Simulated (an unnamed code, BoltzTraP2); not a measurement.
**CaO: deformation potentials from strained cells**

What does a small strain do to the gap and valleys of CaO? The cell was relaxed beforehand at this level; its volume lies 6.2 % under that of the starting entry.

Calculated with the unnamed code; DFT LDA, scalar-relativistic, plane waves, PAW.

## Step 1: Set-up

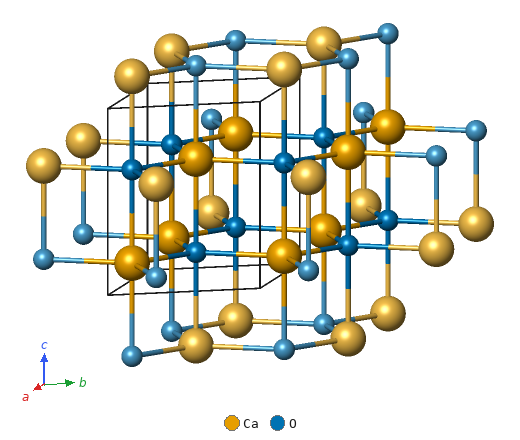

The starting structure, seen slightly off an axis (calcium orange, oxygen blue). 2×2×1 cells are drawn. Some periodic images of atoms are drawn too.

## Step 2: Tighter thresholds

The runs that follow take small differences, which need a base closer to rest than an ordinary relaxation gives.

Input file input.yaml:

```yaml
crystal:
  lattice:
    - [3.9088234038, 0.0, 0.0]
    - [-1.9544117019, 3.3851403666, 0.0]
    - [0.0, 0.0, 4.6839899287]
  atoms:
    - { symbol: Ca, position: [0.3333333333, 0.6666666667, 0.75] }
    - { symbol: Ca, position: [0.6666666667, 0.3333333333, 0.25] }
    - { symbol: O, position: [0.3333333333, 0.6666666667, 0.25] }
    - { symbol: O, position: [0.6666666667, 0.3333333333, 0.75] }
kpoints:
  mp_grid: { grid: [9, 9, 6] }
hamiltonian:
  xc: lda
scf:
  occupations: { method: fixed }
output:
  forces: true
  stress: true
  eigenvalues: true
  write_density: true
  write_potential: true
  elf: true
  volumetric_format: npy
relax:
  adjacent_minimum: "off"
  f_tol: 0.001
  max_steps: 60
  cell: { stress_tol: 0.01 }
```

Launch:

```bash
$ dft run input.yaml --threads 2 --pin off --max-ram 5120MiB --backend cpu --events-out ev --progress --plain --runs-dir out
```

Numbers of over 12 decimals in the logs are rounded to 6 here.

Log:

```text
Engine: dft, aarch64-unknown-linux-gnu
Pseudopotentials: kind: paw
Pseudopotential: Ca, paw, valence charge 10, recommended cutoff 420 eV (normal), Ca.paw
Pseudopotential: O, paw, valence charge 6, recommended cutoff 420 eV (normal), O.paw
Functional definition: SPW92
  exchange = slater_x
  correlation = pw_c
Crystal: 4 atoms, lattice volume = 61.978 Å³
Basis set: ecut = 420 eV, 1215 PW (Γ)
[...]
cell:  # Å, volume = 61.9658 Å³
    - [3.908642, 0.0, 0.0]
    - [-1.954321, 3.384983, 0.0]
    - [0.0, 0.0, 4.683488]
  atoms:
    - { symbol: Ca, position: [0.333333, 0.666667, 0.750000] }
    - { symbol: Ca, position: [0.666667, 0.333333, 0.250000] }
    - { symbol: O, position: [0.333333, 0.666667, 0.250000] }
    - { symbol: O, position: [0.666667, 0.333333, 0.750000] }
[key lines of the parts left out:]
SCF converged after 7 iterations
Free energy (F): -4662.835411 eV
Fermi energy:    6.039827 eV
P = ⅓ Tr σ = 0.0007 GPa (0.007 kbar)
```

It took 4.5 s on 2 threads of Arm Neoverse V2, shared host; peak memory 0.34 GiB.

Little changed from the start: no atom moved by 0.005 Å and no cell edge by 0.1 %.

This step gave:

```
free energy                         : -4662.8354 eV
pressure                            : 6.60e-4 GPa
energy per atom                     : -1165.7089 eV
volume per atom                     : 15.49 Å³
VBM k                               : 0, 0, 0
CBM k                               : 0, 0, 0
gap on the ground-state mesh        : 3.221 eV
direct gap on the ground-state mesh : 3.221 eV
```

## Step 3: Curvature at the band edges

Central differences along 13 directions give the curvature at each extremum. Two step lengths are used, which the caption names.

Input file input.yaml:

```yaml
crystal:
  lattice:
    - [3.9086417119, 0.0, 0.0]
    - [-1.9543208559, 3.3849830168, 0.0]
    - [0.0, 0.0, 4.6834879037]
  atoms:
    - { symbol: Ca, position: [0.3333333333, 0.6666666667, 0.75] }
    - { symbol: Ca, position: [0.6666666667, 0.3333333333, 0.25] }
    - { symbol: O, position: [0.3333333333, 0.6666666667, 0.25] }
    - { symbol: O, position: [0.6666666667, 0.3333333333, 0.75] }
kpoints:
  mp_grid: { grid: [9, 9, 6] }
hamiltonian:
  xc: lda
scf:
  occupations: { method: gaussian, width: 0.01 }
  n_extra_bands: 10
output:
  eigenvalues: true
  eigenstates:
    kpoints:
      - [0.0, 0.0, 0.0]
      - [0.004976637, -0.002488319, 0.0]
      - [0.0, 0.004309894, 0.0]
      - [0.0, 0.0, 0.005963202]
      - [0.003519014, 0.001288048, 0.0]
      - [0.003519014, -0.004807062, 0.0]
      - [0.003519014, -0.001759507, 0.004216621]
      - [0.003519014, -0.001759507, -0.004216621]
      [... 204 more points cut here ...]
checkpoint:
  read: start.run
  write: ck
  compress: false
  write_wavefunctions: false
  write_every: 100000
```

Log:

```text
[...]
Crystal: 4 atoms, lattice volume = 61.966 Å³
Basis set: ecut = 420 eV, 1215 PW (Γ)
Bands: 26, of which v1, the nominal top of the filled ones, is band 16 counted from 1 (15 counted from 0)
Symmetry: 24 space group operations
[...]
k-points: 48 of 486
[...]
--- Band table (eV; the first three rows and the last of 48) ---
  k-point 0: bands = [... 12 lower, 4.7544, 4.7544, 4.9799, 6.0398, 9.2604, 12.2026, 12.2026, 13.9751, ... 6 higher]
  k-point 1: bands = [... 12 lower, 4.7219, 4.7219, 4.7792, 5.5736, 9.5530, 12.4903, 12.4903, 13.4150, ... 6 higher]
  k-point 2: bands = [... 12 lower, 4.6409, 4.6545, 4.6545, 4.7778, 10.2039, 12.2040, 13.2247, 13.2247, ... 6 higher]
  k-point 47: bands = [... 12 lower, 5.0137, 5.0137, 5.0784, 5.0784, 10.7259, 10.7259, 13.6662, 13.6662, ... 6 higher]
[key lines of the parts left out:]
SCF converged after 3 iterations
Free energy (F): -4662.835411 eV
Fermi energy:    7.650118 eV
```

Run time: 5.5 s. Hardware: 2 threads; peak memory 0.38 GiB.

Numbers from this step:

```
gap                             : 3.221 eV
least direct gap at the extrema : 3.221 eV
```

Principal masses from central differences at 0.008 and 0.03 1/Å; none where several bands meet, where no mass tensor could be fitted or where the gap at the point is too small for a parabola. Band extrema:

```csv
band,point,k1,k2,k3,valleys in the zone,degeneracy,E - E_VBM (eV),direct gap there (eV),m1 (m_e),m2 (m_e),m3 (m_e),DOS mass of one valley (m_e),conductivity mass (m_e),non-parabolicity (1/eV)
conduction,Γ,0,0,0,1,1,3.221,3.221,0.385,0.385,0.563,0.437,0.431,-
conduction,K,0.3333,0.3333,0,2,1,3.879,4.155,0.569,0.781,0.781,0.702,0.694,-
valence,Γ,0,0,0,1,1,0,3.221,0.347,2.23,2.23,1.2,0.794,-
valence,K,0.3333,0.3333,0,2,1,-0.2763,4.155,1.2,2.64,2.64,2.03,1.89,-
```

The refined gap is 3.221 eV, within a few meV of the value on the ground-state mesh.

## Step 4: Strained cell: uniform, +0.5 %

Uniform scaling of the cell gives the volume potentials and the stiffness against it.

The cell differs from the one that the last finished run ended in (a 3.909 → 3.928 Å, b 3.909 → 3.928 Å, c 4.683 → 4.707 Å).

Input file input.yaml:

```yaml
crystal:
  lattice:
    - [3.9281849205, 0.0, 0.0]
    - [-1.9640924602, 3.4019079319, 0.0]
    - [0.0, 0.0, 4.7069053433]
  atoms:
    - { symbol: Ca, position: [0.3333333333, 0.6666666667, 0.75] }
    - { symbol: Ca, position: [0.6666666667, 0.3333333333, 0.25] }
    - { symbol: O, position: [0.3333333333, 0.6666666667, 0.25] }
    - { symbol: O, position: [0.6666666667, 0.3333333333, 0.75] }
kpoints:
  mp_grid: { grid: [6, 6, 4] }
hamiltonian:
  xc: lda
scf:
  occupations: { method: gaussian, width: 0.01 }
  n_extra_bands: 7
output:
  forces: true
  stress: true
  eigenvalues: true
  eigenstates:
    kpoints: [[0.0, 0.0, 0.0], [0.333333333, 0.333333333, 0.0], [0.0, 0.0, 0.0]]
  write_potential: true
  volumetric_format: npy
```

Log:

```text
[...]
Crystal: 4 atoms, lattice volume = 62.900 Å³
Basis set: ecut = 420 eV, 1239 PW (Γ)
Bands: 23, of which v1, the nominal top of the filled ones, is band 16 counted from 1 (15 counted from 0)
Symmetry: 24 space group operations
[...]
k-points: 21 of 144
[...]
k-point 0: bands = [... 12 lower, 4.6293, 4.6293, 4.8185, 5.8906, 9.0606, 12.0209, 12.0209, 13.7560, ... 3 higher]
  k-point 1: bands = [... 12 lower, 4.5571, 4.5627, 4.5627, 5.0282, 9.6501, 12.5933, 12.6254, 12.6254, ... 3 higher]
  k-point 2: bands = [... 12 lower, 4.4949, 4.4949, 4.4949, 4.4949, 10.8886, 10.8886, 13.8116, 13.8116, ... 3 higher]
  k-point 20: bands = [... 12 lower, 4.8899, 4.8899, 4.9321, 4.9321, 10.5602, 10.5602, 13.4588, 13.4588, ... 3 higher]
[key lines of the parts left out:]
SCF converged after 7 iterations
Free energy (F): -4662.830589 eV
Fermi energy:    7.475600 eV
P = ⅓ Tr σ = -1.4961 GPa (-14.961 kbar)
```

It took 1.1 s on 2 threads; peak memory 0.29 GiB.

A gap read on the k-mesh alone can miss the band edges.

From the run's Fermi level; bands 1 to 16 are filled. Levels at the listed points:

```csv
k1,k2,k3,band 14 (eV),band 15 (eV),band 16 (eV),band 17 (eV),band 18 (eV),band 19 (eV)
0,0,0,-2.846,-2.657,-1.585,1.585,4.545,4.545
0.3333,0.3333,0,-2.319,-2.319,-1.862,2.298,2.33,5.759
0,0,0,-2.846,-2.657,-1.585,1.585,4.545,4.545
```

The pressure is -1.50 GPa.

## Step 5: Strained cell: uniform, -0.5 %

The opposite sign, so that central differences cancel the even orders.

The cell differs from the one that the last finished run ended in (a 3.928 → 3.889 Å, b 3.928 → 3.889 Å, c 4.707 → 4.660 Å).

Changes to input.yaml since step 4:

```diff
@@ -2,5 +2,5 @@
   lattice:
-    - [3.9281849205, 0.0, 0.0]
-    - [-1.9640924602, 3.4019079319, 0.0]
-    - [0.0, 0.0, 4.7069053433]
+    - [3.8890985033, 0.0, 0.0]
+    - [-1.9445492517, 3.3680581017, 0.0]
+    - [0.0, 0.0, 4.6600704642]
   atoms:
```

Log:

```text
[...]
Crystal: 4 atoms, lattice volume = 61.041 Å³
Basis set: ecut = 420 eV, 1179 PW (Γ)
Bands: 23, of which v1, the nominal top of the filled ones, is band 16 counted from 1 (15 counted from 0)
Symmetry: 24 space group operations
[...]
k-points: 21 of 144
[...]
k-point 0: bands = [... 12 lower, 4.8883, 4.8883, 5.1472, 6.1924, 9.4638, 12.3870, 12.3870, 14.1980, ... 3 higher]
  k-point 1: bands = [... 12 lower, 4.7936, 4.8179, 4.8179, 5.2997, 10.0487, 13.0167, 13.0167, 13.0418, ... 3 higher]
  k-point 2: bands = [... 12 lower, 4.7371, 4.7371, 4.7371, 4.7371, 11.2998, 11.2998, 14.2555, 14.2555, ... 3 higher]
  k-point 20: bands = [... 12 lower, 5.1409, 5.1409, 5.2290, 5.2290, 10.8944, 10.8944, 13.8768, 13.8768, ... 3 higher]
[key lines of the parts left out:]
SCF converged after 7 iterations
Free energy (F): -4662.830168 eV
Fermi energy:    7.828110 eV
P = ⅓ Tr σ = 1.6066 GPa (16.066 kbar)
```

Wall time 1.1 s (2 threads); peak memory 0.29 GiB; 2 s of CPU time.

From the run's Fermi level; bands 1 to 16 are filled. Levels at the listed points:

```
    k1      k2  k3  band 14 (eV)  band 15 (eV)  band 16 (eV)  band 17 (eV)  band 18 (eV)  band 19 (eV)
     0       0   0         -2.94        -2.681        -1.636         1.636         4.559         4.559
0.3333  0.3333   0        -2.372        -2.372        -1.911         2.238         2.291         5.812
     0       0   0         -2.94        -2.681        -1.636         1.636         4.559         4.559
```

The pressure is 1.61 GPa.

The run ends at a pressure of 1.61 GPa.

## Step 6: Strained cell: along x, +0.5 %

A stretch along x gives the potentials and stresses for that axis.

The cell differs from the one that the last finished run ended in (a 3.889 → 3.928 Å, b 3.889 → 3.914 Å, c 4.660 → 4.683 Å).

Changes to input.yaml since step 5:

```diff
@@ -2,5 +2,5 @@
   lattice:
-    - [3.8890985033, 0.0, 0.0]
-    - [-1.9445492517, 3.3680581017, 0.0]
-    - [0.0, 0.0, 4.6600704642]
+    - [3.9281849205, 0.0, 0.0]
+    - [-1.9640924602, 3.3849830168, 0.0]
+    - [0.0, 0.0, 4.6834879037]
   atoms:
@@ -25 +25,5 @@
   volumetric_format: npy
+relax:
+  adjacent_minimum: "off"
+  f_tol: 0.002
+  max_steps: 30
```

Log:

```text
[...]
--- Relaxed structure (4 steps of the walk, 4 accepted, 0 SCFs on fresh bases) ---
  F+E_penalty+E_count = -4662.83435012 eV   max|allowed force component| = 6.626e-6 eV/Å
  atoms:
    - { symbol: Ca, position: [0.332918, 0.665836, 0.75] }
    - { symbol: Ca, position: [0.667082, 0.334164, 0.25] }
    - { symbol: O, position: [0.333040, 0.666079, 0.25] }
    - { symbol: O, position: [0.666960, 0.333921, 0.75] }
[key lines of the parts left out:]
SCF converged after 5 iterations
Free energy (F): -4662.834350 eV
Fermi energy:    7.592036 eV
P = ⅓ Tr σ = -0.4845 GPa (-4.845 kbar)
```

Elapsed: 5.4 s, on 2 threads; peak memory 0.33 GiB.

Hardly anything moved in the relaxation; the energy changed by under 0.2 meV an atom.

From the run's Fermi level; bands 1 to 16 are filled. Levels at the listed points:

```
    k1      k2  k3  band 14 (eV)  band 15 (eV)  band 16 (eV)  band 17 (eV)  band 18 (eV)  band 19 (eV)
     0       0   0        -2.878        -2.656        -1.597         1.597          4.53         4.559
0.3333  0.3333   0         -2.33        -2.326         -1.88         2.283         2.313         5.787
     0       0   0        -2.878        -2.656        -1.597         1.597          4.53         4.559
```

## Step 7: Strained cell: along x, -0.5 %

The opposite sign, so that central differences cancel the even orders.

The cell differs from the one that the last finished run ended in (a 3.928 → 3.889 Å, b 3.914 → 3.904 Å, γ 120.1 → 119.9°).

Changes to input.yaml since step 6:

```diff
@@ -2,4 +2,4 @@
   lattice:
-    - [3.9281849205, 0.0, 0.0]
-    - [-1.9640924602, 3.3849830168, 0.0]
+    - [3.8890985033, 0.0, 0.0]
+    - [-1.9445492517, 3.3849830168, 0.0]
     - [0.0, 0.0, 4.6834879037]
```

Log:

```text
[...]
Crystal: 4 atoms, lattice volume = 61.656 Å³
Basis set: ecut = 420 eV, 1215 PW (Γ)
Bands: 23, of which v1, the nominal top of the filled ones, is band 16 counted from 1 (15 counted from 0)
Symmetry: 8 space group operations
[...]
k-points: 39 of 144
[...]
--- Relaxed structure (4 steps of the walk, 4 accepted, 0 SCFs on fresh bases) ---
  F+E_penalty+E_count = -4662.83427819 eV   max|allowed force component| = 9.072e-6 eV/Å
  atoms:
    - { symbol: Ca, position: [0.333752, 0.667504, 0.75] }
    - { symbol: Ca, position: [0.666248, 0.332496, 0.25] }
    - { symbol: O, position: [0.333631, 0.667262, 0.25] }
    - { symbol: O, position: [0.666369, 0.332738, 0.75] }
[key lines of the parts left out:]
SCF converged after 4 iterations
Free energy (F): -4662.834278 eV
Fermi energy:    7.708766 eV
P = ⅓ Tr σ = 0.5014 GPa (5.014 kbar)
```

The job ended after 4.8 s (2 threads; peak memory 0.33 GiB; 9.3 s of CPU time).

No atom moved by 0.005 Å in the relaxation.

From the run's Fermi level; bands 1 to 16 are filled. Levels at the listed points:

```
    k1      k2  k3  band 14 (eV)  band 15 (eV)  band 16 (eV)  band 17 (eV)  band 18 (eV)  band 19 (eV)
     0       0   0        -2.909        -2.684        -1.624         1.624         4.546         4.575
0.3333  0.3333   0        -2.366        -2.362        -1.893         2.255         2.309         5.784
     0       0   0        -2.909        -2.684        -1.624         1.624         4.546         4.575
```

[end of part 1 of 2]

[Launcher and loader lines and one remark on files are left out of these logs.]

[Logs are printed without paths, hosts, clocks, repeated set-up lines and the standing remarks that a program may print on its own settings, such as how far it seeks lower states.]

[Hosts, paths, dates, database ids (printed as entryN), source tags and the programs' standing remarks are cut or masked in the printed files.]
